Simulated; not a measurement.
Geometry relaxation of Al₃GaO₆ (part 1 of 2)

- system: Al₃GaO₆ (Cm, 10 atoms in the cell)
- method: DFT PBE, scalar-relativistic, plane waves, PAW, no spin polarisation

The structure was made by a generator, so it may or may not be a known phase.

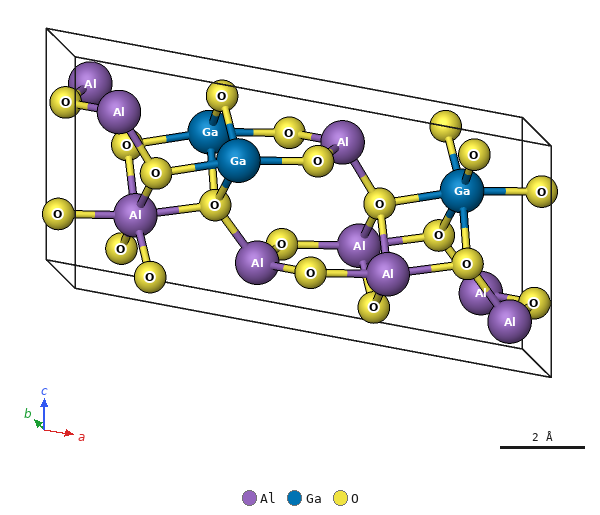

*The starting structure (ball-and-stick view of the cell 2 times as large as that of the calculation, set on its symmetry axes, seen slightly off an axis). An atom can appear more than once, as a periodic image.*

The input:
```yaml
crystal:
  lattice:
    - [6.047268078, -1.4912987989, 0.0006459376]
    - [6.047268078, 1.4912987989, 0.0006459376]
    - [-1.3544954449, 0.0, 5.557225708]
  atoms:
    - { symbol: Al, position: [0.3433270138, 0.3433270138, 0.6860821905] }
    - { symbol: Al, position: [0.9079716989, 0.9079716989, 0.2028875492] }
    - { symbol: Al, position: [0.0872672758, 0.0872672758, 0.7921847484] }
    - { symbol: Ga, position: [0.6570272321, 0.6570272321, 0.316144261] }
    - { symbol: O, position: [0.5052441578, 0.5052441578, 0.7424148343] }
    - { symbol: O, position: [0.4897043642, 0.4897043642, 0.2544761791] }
    - { symbol: O, position: [0.8300916617, 0.8300916617, 0.4383111231] }
    - { symbol: O, position: [0.1757769931, 0.1757769931, 0.5771341843] }
    - { symbol: O, position: [0.1612177451, 0.1612177451, 0.0994960667] }
    - { symbol: O, position: [0.8423718576, 0.8423718576, 0.8908688633] }
basis:
  ecutwfc: 420
kpoints:
  mp_grid: { grid: [8, 8, 4] }
hamiltonian:
  xc: pbe
scf:
  occupations: { method: fixed }
output:
  forces: true
  stress: true
  eigenvalues: true
relax:
  adjacent_minimum: "off"
  f_tol: 0.001
  max_steps: 60
  cell: { stress_tol: 0.01 }
```

Run as:
```bash
dft run input.yaml --threads 4 --pin off --max-ram 8192MiB --backend cpu --events-out ev --progress --plain --runs-dir out
```

Log:
```
basis.fft_grid_basis auto: the FFT boxes are laid along the combinations [[1, -1, 0], [0, 1, 0], [0, 0, 1]] of the cell's own vectors, 2.983, 6.228 and 5.720 Å long. The dense box has 20×45×40 points. Along the cell's own vectors, as sized, it would have 45×45×40, 2.25 times as many. Of the 2 symmetry operations that the crystal satisfies within crystal.symmetry.tolerance (time reversal apart; of a slab, those that keep its plane) the dense box along the cell's own vectors carries 2, and the one as laid loses 1 of those. basis.fft_grid_basis: typed keeps the cell's own vectors: state it where this run's energies or levels are differenced outside the engine with another run's, or held beside a run that keeps those vectors.
Engine: dft, aarch64-unknown-linux-gnu
Pseudopotentials: kind: paw
Pseudopotential: Al, paw, valence charge 3, recommended cutoff 420 eV (normal), Al.paw
Pseudopotential: Ga, paw, valence charge 13, recommended cutoff 420 eV (normal), Ga.paw
Pseudopotential: O, paw, valence charge 6, recommended cutoff 420 eV (normal), O.paw
Functional definition: PBE
  parameter kappa = 0.804
  parameter beta = 0.06672455060314922
  exchange = pbe_x(kappa = kappa, mu = beta*pi^2/3)
  correlation = pbe_c(beta = beta)
Crystal: 10 atoms, lattice volume = 100.236 Å³
Basis set: ecut = 420 eV, 1955 PW (Γ), FFT grids on a1−a2, a2, a3, exchange–correlation on 40×90×80 points (8 copies of the dense FFT grid, shifted against one another)
Bands: 39, of which v1, the nominal top of the filled ones, is band 29 counted from 1 (28 counted from 0)
Symmetry: 2 space group operations
Space group: Cm (ITA 8), of the structure as read, at distance tolerance 4.6e-5 Å
k-points: 78 of 256 (time reversal used)
Non-local potential: Al, projectors of the file, l = 0: 2, l = 1: 2, l = 2: 1
Non-local potential: Ga, projectors of the file, l = 0: 2, l = 1: 2, l = 2: 3, l = 3: 1
Non-local potential: O, projectors of the file, l = 0: 2, l = 1: 2, l = 2: 1
PAW form: soft (Blöchl's): semilocal exchange-correlation on the pseudo side does not see the compensation charge
PAW one-centre angular grid: Al, 110 points (default); XC on 64 Gauss nodes
PAW one-centre angular grid: Ga, 590 points (default); XC on 64 Gauss nodes
PAW one-centre angular grid: O, 110 points (default); XC on 64 Gauss nodes
Initial density: superposition of atomic densities (neutral atoms: chi_scale 0, normalization atom), corrected by the library's trained network
Initial wavefunctions: pseudopotential atomic-orbital guess
Functional: x = pbe(κ = 0.804, μ = 0.2195149727645171), c = pbe(β = 0.06672455060314922)
SCF iter   1: F=—  HF=-8812.028386 eV  |F-HF|=—  |Δ(HF+E_count)|=         —  Δρ=1.44e-3  dr2=1.79e-3  ethr=1.77e-3  ⟨swp⟩=4.7  Hψ=11226  notcnv=0  defer=601
preconditioner: auto → Resta (q_TF=auto, 2.491 Å⁻¹)  ε∞=3.8  [insulator: Δε(μ)=3.702 eV  Ē_g=16.896 eV  n_scr=24 (ndim 8)  ℏωp=28.2 eV  f_vac=0.000  ε∞_Penn≈3.8]
SCF iter   2: F=—  HF=-8812.029396 eV  |F-HF|=—  |Δ(HF+E_count)|=   1.01e-3  Δρ=7.88e-4  dr2=5.52e-4  ethr=3.08e-6  ⟨swp⟩=2.1  Hψ=6065  notcnv=0  defer=624
SCF iter   3: F=—  HF=-8812.029718 eV  |F-HF|=—  |Δ(HF+E_count)|=   3.22e-4  Δρ=3.70e-4  dr2=1.20e-4  ethr=9.52e-7  ⟨swp⟩=2.0  Hψ=4651  notcnv=0  defer=624
SCF iter   4: F=—  HF=-8812.029710 eV  |F-HF|=—  |Δ(HF+E_count)|=   8.52e-6  Δρ=8.29e-5  dr2=6.44e-6  ethr=2.06e-7  ⟨swp⟩=2.0  Hψ=4631  notcnv=0  defer=550
SCF iter   5: F=—  HF=-8812.029664 eV  |F-HF|=—  |Δ(HF+E_count)|=   4.58e-5  Δρ=3.11e-5  dr2=1.01e-6  ethr=1.11e-8  ⟨swp⟩=2.1  Hψ=4879  notcnv=0  defer=451
SCF iter   6: F=—  HF=-8812.029664 eV  |F-HF|=—  |Δ(HF+E_count)|=   2.40e-7  Δρ=1.75e-5  dr2=2.52e-7  ethr=1.73e-9  ⟨swp⟩=2.0  Hψ=4776  notcnv=0  defer=451
SCF iter   7: F=-8812.029664 eV  HF=-8812.029664 eV  |F-HF|=1.57e-9  |Δ(HF+E_count)|=   3.22e-8  Δρ=6.93e-6  dr2=3.18e-8  ethr=1.72e-10  ⟨swp⟩=13.1  Hψ=16698  notcnv=0
SCF 1 converged in 7 iterations: F = -8812.029664 eV  dr2 = 3.18e-8
  greatest PAW one-centre occupation: 0.998 electrons in one spin orbital (limit 2), on the Ga atom at site 3 (counted from 0), in its partial waves of l = 2
relax step   1: F+E_penalty+E_count = -8812.02966395 eV  Δ(F+E_penalty+E_count) = +0.000e0 eV  max|allowed force component| = 6.647e-3 eV/Å  Δτ_max = 0.0000 Å  P = -0.004 GPa  Ω = 100.236 Å³  (7 SCF iters, dr2 threshold 1.00e-7 eV, accepted)
Crystal: 10 atoms, lattice volume = 100.234 Å³
Initial density: handed on by an earlier stage of this run
Initial wavefunctions: those handed on with the density
iter 1 solved again at ethr=9.68e-10 eV; its pass at ethr=3.10e-3 eV (dr2=5.62e-7 eV) is discarded
SCF iter   1: F=—  HF=-8812.029721 eV  |F-HF|=—  |Δ(HF+E_count)|=         —  Δρ=3.13e-5  dr2=5.85e-7  ethr=9.68e-10  ⟨swp⟩=2.2  Hψ=10886  notcnv=0
preconditioner: auto → Resta (q_TF=auto, 2.491 Å⁻¹)  ε∞=3.8  [insulator: Δε(μ)=3.692 eV  Ē_g=16.885 eV  n_scr=24 (ndim 8)  ℏωp=28.2 eV  f_vac=0.000  ε∞_Penn≈3.8]
SCF iter   2: F=—  HF=-8812.029674 eV  |F-HF|=—  |Δ(HF+E_count)|=   4.70e-5  Δρ=1.48e-5  dr2=1.54e-7  ethr=9.68e-10  ⟨swp⟩=2.0  Hψ=5021  notcnv=0
SCF iter   3: F=—  HF=-8812.029674 eV  |F-HF|=—  |Δ(HF+E_count)|=   1.90e-8  Δρ=6.06e-6  dr2=2.80e-8  ethr=2.65e-10  ⟨swp⟩=2.0  Hψ=4553  notcnv=0
SCF iter   4: F=—  HF=-8812.029674 eV  |F-HF|=—  |Δ(HF+E_count)|=   4.00e-9  Δρ=1.54e-6  dr2=2.82e-9  ethr=4.83e-11  ⟨swp⟩=2.1  Hψ=4496  notcnv=0
SCF iter   5: F=-8812.029674 eV  HF=-8812.029674 eV  |F-HF|=3.27e-11  |Δ(HF+E_count)|=  3.82e-10  Δρ=6.75e-7  dr2=4.37e-10  ethr=4.76e-12  ⟨swp⟩=7.0  Hψ=13061  notcnv=0
SCF 2 converged in 5 iterations: F = -8812.029674 eV  dr2 = 4.37e-10
relax step   2: F+E_penalty+E_count = -8812.02967435 eV  Δ(F+E_penalty+E_count) = -1.040e-5 eV  max|allowed force component| = 4.972e-3 eV/Å  Δτ_max = 0.0002 Å  P = -0.001 GPa  Ω = 100.234 Å³  energy of the carried Pulay correction = +7.834e-6 eV  (5 SCF iters, dr2 threshold 2.76e-9 eV, accepted)
Crystal: 10 atoms, lattice volume = 100.233 Å³
iter 1 solved again at ethr=1.26e-9 eV; its pass at ethr=3.10e-3 eV (dr2=7.33e-7 eV) is discarded
SCF iter   1: F=—  HF=-8812.029730 eV  |F-HF|=—  |Δ(HF+E_count)|=         —  Δρ=3.26e-5  dr2=8.11e-7  ethr=1.26e-9  ⟨swp⟩=2.8  Hψ=10831  notcnv=0
SCF iter   2: F=—  HF=-8812.029682 eV  |F-HF|=—  |Δ(HF+E_count)|=   4.81e-5  Δρ=1.54e-5  dr2=1.96e-7  ethr=1.26e-9  ⟨swp⟩=2.0  Hψ=5021  notcnv=0
SCF iter   3: F=—  HF=-8812.029682 eV  |F-HF|=—  |Δ(HF+E_count)|=   4.18e-8  Δρ=6.92e-6  dr2=3.63e-8  ethr=3.38e-10  ⟨swp⟩=2.0  Hψ=4553  notcnv=0
SCF iter   4: F=—  HF=-8812.029682 eV  |F-HF|=—  |Δ(HF+E_count)|=   7.15e-9  Δρ=1.66e-6  dr2=2.41e-9  ethr=6.26e-11  ⟨swp⟩=2.0  Hψ=4092  notcnv=0
SCF iter   5: F=-8812.029682 eV  HF=-8812.029682 eV  |F-HF|=6.18e-11  |Δ(HF+E_count)|=  1.53e-10  Δρ=5.84e-7  dr2=3.43e-10  ethr=2.66e-12  ⟨swp⟩=6.9  Hψ=13395  notcnv=0
SCF 3 converged in 5 iterations: F = -8812.029682 eV  dr2 = 3.43e-10
relax step   3: F+E_penalty+E_count = -8812.02968195 eV  Δ(F+E_penalty+E_count) = -7.597e-6 eV  max|allowed force component| = 1.834e-3 eV/Å  Δτ_max = 0.0002 Å  P = +0.001 GPa  Ω = 100.233 Å³  energy of the carried Pulay correction = +1.351e-5 eV  (5 SCF iters, dr2 threshold 1.55e-9 eV, accepted)
Crystal: 10 atoms, lattice volume = 100.235 Å³
iter 1 solved again at ethr=6.94e-10 eV; its pass at ethr=3.10e-3 eV (dr2=4.03e-7 eV) is discarded
SCF iter   1: F=—  HF=-8812.029723 eV  |F-HF|=—  |Δ(HF+E_count)|=         —  Δρ=2.94e-5  dr2=4.14e-7  ethr=6.94e-10  ⟨swp⟩=2.7  Hψ=10690  notcnv=0
SCF iter   2: F=—  HF=-8812.029674 eV  |F-HF|=—  |Δ(HF+E_count)|=   4.85e-5  Δρ=1.43e-5  dr2=1.11e-7  ethr=6.94e-10  ⟨swp⟩=2.0  Hψ=5021  notcnv=0
SCF iter   3: F=—  HF=-8812.029674 eV  |F-HF|=—  |Δ(HF+E_count)|=   1.65e-8  Δρ=5.38e-6  dr2=2.15e-8  ethr=1.92e-10  ⟨swp⟩=2.0  Hψ=4571  notcnv=0
SCF iter   4: F=—  HF=-8812.029674 eV  |F-HF|=—  |Δ(HF+E_count)|=   3.21e-9  Δρ=1.28e-6  dr2=1.49e-9  ethr=3.71e-11  ⟨swp⟩=2.0  Hψ=4420  notcnv=0
SCF iter   5: F=—  HF=-8812.029674 eV  |F-HF|=—  |Δ(HF+E_count)|=  3.29e-10  Δρ=5.14e-7  dr2=3.10e-10  ethr=2.56e-12  ⟨swp⟩=2.4  Hψ=4547  notcnv=0
SCF iter   6: F=-8812.029674 eV  HF=-8812.029674 eV  |F-HF|=5.46e-11  |Δ(HF+E_count)|=  5.28e-11  Δρ=2.98e-7  dr2=6.45e-11  ethr=1.00e-12  ⟨swp⟩=6.8  Hψ=13619  notcnv=0
SCF 4 converged in 6 iterations: F = -8812.029674 eV  dr2 = 6.45e-11
relax step   4: F+E_penalty+E_count = -8812.02967426 eV  Δ(F+E_penalty+E_count) = +7.694e-6 eV  max|allowed force component| = 1.246e-3 eV/Å  Δτ_max = 0.0002 Å  P = -0.002 GPa  Ω = 100.235 Å³  energy of the carried Pulay correction = +5.606e-6 eV  (6 SCF iters, dr2 threshold 2.10e-10 eV, accepted)
iter 1 solved again at ethr=2.50e-10 eV; its pass at ethr=3.10e-3 eV (dr2=1.45e-7 eV) is discarded
SCF iter   1: F=—  HF=-8812.029726 eV  |F-HF|=—  |Δ(HF+E_count)|=         —  Δρ=1.97e-5  dr2=1.93e-7  ethr=2.50e-10  ⟨swp⟩=2.0  Hψ=10998  notcnv=0
SCF iter   2: F=—  HF=-8812.029678 eV  |F-HF|=—  |Δ(HF+E_count)|=   4.82e-5  Δρ=9.63e-6  dr2=4.50e-8  ethr=2.50e-10  ⟨swp⟩=2.0  Hψ=5021  notcnv=0
SCF iter   3: F=—  HF=-8812.029678 eV  |F-HF|=—  |Δ(HF+E_count)|=   6.62e-9  Δρ=3.51e-6  dr2=7.36e-9  ethr=7.75e-11  ⟨swp⟩=2.0  Hψ=4530  notcnv=0
SCF iter   4: F=—  HF=-8812.029678 eV  |F-HF|=—  |Δ(HF+E_count)|=  4.78e-10  Δρ=8.94e-7  dr2=8.56e-10  ethr=1.27e-11  ⟨swp⟩=2.0  Hψ=4553  notcnv=0
SCF iter   5: F=—  HF=-8812.029678 eV  |F-HF|=—  |Δ(HF+E_count)|=  9.82e-11  Δρ=4.01e-7  dr2=1.61e-10  ethr=1.48e-12  ⟨swp⟩=2.6  Hψ=4633  notcnv=0
SCF iter   6: F=-8812.029678 eV  HF=-8812.029678 eV  |F-HF|=2.73e-11  |Δ(HF+E_count)|=  7.28e-12  Δρ=2.03e-7  dr2=3.67e-11  ethr=1.00e-12  ⟨swp⟩=6.1  Hψ=13163  notcnv=0
SCF 5 converged in 6 iterations: F = -8812.029678 eV  dr2 = 3.67e-11
relax step   5: F+E_penalty+E_count = -8812.02967808 eV  Δ(F+E_penalty+E_count) = -3.828e-6 eV  max|allowed force component| = 2.279e-4 eV/Å  Δτ_max = 0.0001 Å  P = -0.000 GPa  Ω = 100.234 Å³  energy of the carried Pulay correction = +9.292e-6 eV  (6 SCF iters, dr2 threshold 9.70e-11 eV, accepted)
Initial wavefunctions: pseudopotential atomic-orbital guess (no wavefunctions were taken with the density)
iter 1 solved again at ethr=5.14e-8 eV; its pass at ethr=3.10e-3 eV (dr2=2.98e-5 eV) is discarded
SCF iter   1: F=—  HF=-8812.029706 eV  |F-HF|=—  |Δ(HF+E_count)|=         —  Δρ=7.28e-6  dr2=2.52e-8  ethr=5.14e-8  ⟨swp⟩=3.0  Hψ=19183  notcnv=0  defer=624
preconditioner: auto → Resta (q_TF=auto, 2.491 Å⁻¹)  ε∞=3.8  [insulator: Δε(μ)=3.692 eV  Ē_g=16.899 eV  n_scr=24 (ndim 8)  ℏωp=28.2 eV  f_vac=0.000  ε∞_Penn≈3.8]
SCF iter   2: F=—  HF=-8812.029658 eV  |F-HF|=—  |Δ(HF+E_count)|=   4.76e-5  Δρ=4.33e-6  dr2=1.05e-8  ethr=4.34e-11  ⟨swp⟩=3.0  Hψ=6270  notcnv=0  defer=610
SCF iter   3: F=—  HF=-8812.029658 eV  |F-HF|=—  |Δ(HF+E_count)|=  4.02e-10  Δρ=2.41e-6  dr2=2.72e-9  ethr=1.81e-11  ⟨swp⟩=2.3  Hψ=4220  notcnv=0  defer=610
SCF iter   4: F=—  HF=-8812.029658 eV  |F-HF|=—  |Δ(HF+E_count)|=  4.84e-10  Δρ=1.63e-6  dr2=1.22e-9  ethr=4.70e-12  ⟨swp⟩=1.0  Hψ=2763  notcnv=0  defer=610
SCF iter   5: F=—  HF=-8812.029658 eV  |F-HF|=—  |Δ(HF+E_count)|=  5.09e-10  Δρ=5.96e-7  dr2=1.74e-10  ethr=2.10e-12  ⟨swp⟩=2.0  Hψ=4251  notcnv=0  defer=610
SCF iter   6: F=—  HF=-8812.029658 eV  |F-HF|=—  |Δ(HF+E_count)|=  4.00e-11  Δρ=3.93e-7  dr2=7.83e-11  ethr=1.00e-12  ⟨swp⟩=1.0  Hψ=2763  notcnv=0  defer=610
SCF iter   7: F=—  HF=-8812.029658 eV  |F-HF|=—  |Δ(HF+E_count)|=  1.82e-11  Δρ=2.32e-7  dr2=2.77e-11  ethr=1.00e-12  ⟨swp⟩=1.0  Hψ=2763  notcnv=0  defer=610
SCF iter   8: F=—  HF=-8812.029658 eV  |F-HF|=—  |Δ(HF+E_count)|=  7.28e-12  Δρ=1.12e-7  dr2=6.14e-12  ethr=1.00e-12  ⟨swp⟩=1.0  Hψ=2763  notcnv=0  defer=610
SCF iter   9: F=-8812.029658 eV  HF=-8812.029658 eV  |F-HF|=1.82e-12  |Δ(HF+E_count)|=    0.00e0  Δρ=6.23e-8  dr2=1.90e-12  ethr=1.00e-12  ⟨swp⟩=13.1  Hψ=17028  notcnv=0
SCF 6 converged in 9 iterations: F = -8812.029658 eV  dr2 = 1.90e-12
relax step   6: F+E_penalty+E_count = -8812.02965843 eV  Δ(F+E_penalty+E_count) = +1.966e-5 eV  max|allowed force component| = 2.232e-4 eV/Å  Δτ_max = 0.0000 Å  P = -0.000 GPa  Ω = 100.234 Å³  stress off target by 1.62e-2 GPa  SCF on the basis re-selected at this cell (its energy is not comparable with the rows above)  (9 SCF iters)
basis re-selected at this cell: Δ(F+E_penalty+E_count) = +1.966e-5 eV, ΔP = -0.000 GPa vs the last step (what re-selecting the basis moved, of the pressure what is left beyond the Pulay correction that the steps carried, after the strain that the cell walked since its last selection, with what the two solves' SCF thresholds leave and, on support functions, any second-order correction that the steps lacked; it is no measure of the basis error at this ecutwfc). This SCF's stress stands 1.62e-2 GPa from its target on what of the cell is left free (relax.cell.stress_tol is 1.00e-2 GPa) and its largest allowed force component is 2.23e-4 eV/Å (relax.f_tol is 1.00e-3 eV/Å): not within both, so this SCF does not close the relaxation
iter 1 solved again at ethr=2.25e-10 eV; its pass at ethr=3.10e-3 eV (dr2=1.30e-7 eV) is discarded
SCF iter   1: F=—  HF=-8812.029708 eV  |F-HF|=—  |Δ(HF+E_count)|=         —  Δρ=1.76e-5  dr2=1.51e-7  ethr=2.25e-10  ⟨swp⟩=2.0  Hψ=11468  notcnv=0
SCF iter   2: F=—  HF=-8812.029661 eV  |F-HF|=—  |Δ(HF+E_count)|=   4.78e-5  Δρ=8.46e-6  dr2=4.37e-8  ethr=2.25e-10  ⟨swp⟩=2.0  Hψ=5021  notcnv=0
SCF iter   3: F=—  HF=-8812.029661 eV  |F-HF|=—  |Δ(HF+E_count)|=   1.80e-9  Δρ=3.60e-6  dr2=9.95e-9  ethr=7.53e-11  ⟨swp⟩=2.5  Hψ=4625  notcnv=0
SCF iter   4: F=—  HF=-8812.029661 eV  |F-HF|=—  |Δ(HF+E_count)|=  6.48e-10  Δρ=1.24e-6  dr2=1.39e-9  ethr=1.72e-11  ⟨swp⟩=2.1  Hψ=4478  notcnv=0
SCF iter   5: F=-8812.029661 eV  HF=-8812.029661 eV  |F-HF|=2.00e-11  |Δ(HF+E_count)|=  3.27e-11  Δρ=4.85e-7  dr2=1.63e-10  ethr=1.12e-12  ⟨swp⟩=6.4  Hψ=13016  notcnv=0
SCF 7 converged in 5 iterations: F = -8812.029661 eV  dr2 = 1.63e-10
relax step   7: F+E_penalty+E_count = -8812.02966063 eV  Δ(F+E_penalty+E_count) = -2.205e-6 eV  max|allowed force component| = 5.152e-4 eV/Å  Δτ_max = 0.0001 Å  P = +0.001 GPa  Ω = 100.233 Å³  energy of the carried Pulay correction = +1.645e-6 eV  (5 SCF iters, dr2 threshold 6.52e-10 eV, accepted)
iter 1 solved again at ethr=5.13e-8 eV; its pass at ethr=3.10e-3 eV (dr2=2.98e-5 eV) is discarded
SCF iter   1: F=—  HF=-8812.029709 eV  |F-HF|=—  |Δ(HF+E_count)|=         —  Δρ=7.57e-6  dr2=2.71e-8  ethr=5.13e-8  ⟨swp⟩=3.0  Hψ=19183  notcnv=0  defer=624
SCF iter   2: F=—  HF=-8812.029662 eV  |F-HF|=—  |Δ(HF+E_count)|=   4.73e-5  Δρ=4.27e-6  dr2=1.06e-8  ethr=4.68e-11  ⟨swp⟩=3.0  Hψ=6243  notcnv=0  defer=610
SCF iter   3: F=—  HF=-8812.029662 eV  |F-HF|=—  |Δ(HF+E_count)|=  6.68e-10  Δρ=2.29e-6  dr2=2.59e-9  ethr=1.83e-11  ⟨swp⟩=2.5  Hψ=4295  notcnv=0  defer=610
SCF iter   4: F=—  HF=-8812.029662 eV  |F-HF|=—  |Δ(HF+E_count)|=  3.42e-10  Δρ=1.56e-6  dr2=1.18e-9  ethr=4.47e-12  ⟨swp⟩=1.0  Hψ=2763  notcnv=0  defer=610
SCF iter   5: F=—  HF=-8812.029662 eV  |F-HF|=—  |Δ(HF+E_count)|=  3.60e-10  Δρ=6.80e-7  dr2=2.39e-10  ethr=2.04e-12  ⟨swp⟩=1.1  Hψ=2831  notcnv=0  defer=610
SCF iter   6: F=—  HF=-8812.029662 eV  |F-HF|=—  |Δ(HF+E_count)|=  7.64e-11  Δρ=1.35e-7  dr2=1.12e-11  ethr=1.00e-12  ⟨swp⟩=1.0  Hψ=2763  notcnv=0  defer=610
SCF iter   7: F=-8812.029662 eV  HF=-8812.029662 eV  |F-HF|=3.64e-12  |Δ(HF+E_count)|=  1.82e-12  Δρ=8.22e-8  dr2=3.62e-12  ethr=1.00e-12  ⟨swp⟩=14.1  Hψ=18406  notcnv=0
SCF 8 converged in 7 iterations: F = -8812.029662 eV  dr2 = 3.62e-12
relax step   8: F+E_penalty+E_count = -8812.02966207 eV  Δ(F+E_penalty+E_count) = -1.435e-6 eV  max|allowed force component| = 5.149e-4 eV/Å  Δτ_max = 0.0000 Å  P = +0.001 GPa  Ω = 100.233 Å³  stress off target by 3.02e-3 GPa  SCF on the basis re-selected at this cell (its energy is not comparable with the rows above)  (7 SCF iters)
```

A run of the PBE cell relaxation behind this (10 atoms in its input) needed 54 s on 4 threads of Arm Neoverse V2, with a peak memory of 0.55 GiB. The host was shared, so the time is rough. The program was a development build.
